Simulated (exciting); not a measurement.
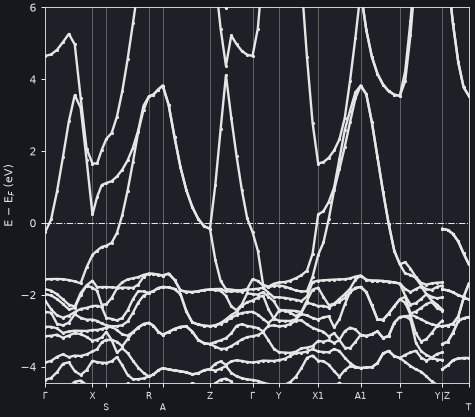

Band structure. Energies are counted from the Fermi level.

System: Cu, space group Cmcm (No. 63), 2 atoms in the primitive cell.

```cif
data_structure
_symmetry_space_group_name_H-M 'Cmcm'
_symmetry_Int_Tables_number 63
_cell_length_a 2.4369
_cell_length_b 7.9528
_cell_length_c 2.4755
_cell_angle_alpha 90.000
_cell_angle_beta 90.000
_cell_angle_gamma 90.000
_cell_volume 47.98
loop_
_atom_site_label
_atom_site_type_symbol
_atom_site_symmetry_multiplicity
_atom_site_Wyckoff_symbol
_atom_site_fract_x
_atom_site_fract_y
_atom_site_fract_z
_atom_site_occupancy
Cu1 Cu 4 c 0.50000 0.63387 0.75000 1
```

Level of theory: revPBE, all-electron LAPW+lo, shipped species files, valence relativity iora*, collinear spin, antiferromagnetic start that ends with little or no moment, no spin-orbit coupling, 6×6×6 k mesh, Gaussian smearing of 0.05 eV; code exciting.

Q: Is there a gap at the Fermi level?

A: A metal: 2 bands cross the Fermi level along this path.

Q: On which lines of the path do bands cross the Fermi level?

A: Bands cross the Fermi level on Γ–X, S–R, A–Z, Z–Γ, Y–X1, X1–A1 and A1–T, and not on X–S, R–A, Γ–Y, T–Y and Z–T.

Q: Which levels at T lie nearest to the Fermi level?

A: At T the nearest levels lie 1.15 eV below and 3.54 eV above the Fermi level.

The k mesh is coarse (spacing up to 0.45 Å⁻¹), so the values aren't converged. This isn't the form of Cu at room conditions, which is fcc. Bands are joined in order of energy, so crossings between the computed points show as kinks or gaps. In reduced coordinates of the cell that was run, X is (0.273, 0.273, 0), S is (0, 0.5, 0), R is (0, 0.5, 0.5), A is (0.273, 0.273, 0.5), Z is (0, 0, 0.5), Y is (−0.5, 0.5, 0), X1 is (−0.273, 0.727, 0), A1 is (−0.273, 0.727, 0.5) and T is (−0.5, 0.5, 0.5).

The revPBE band structure behind this (2 atoms in its input) took 3.8 min (wall time) on one thread of Arm Neoverse V2. Launch command: `OMP_NUM_THREADS=1 exciting_smp`. The host was shared, so the time is rough.
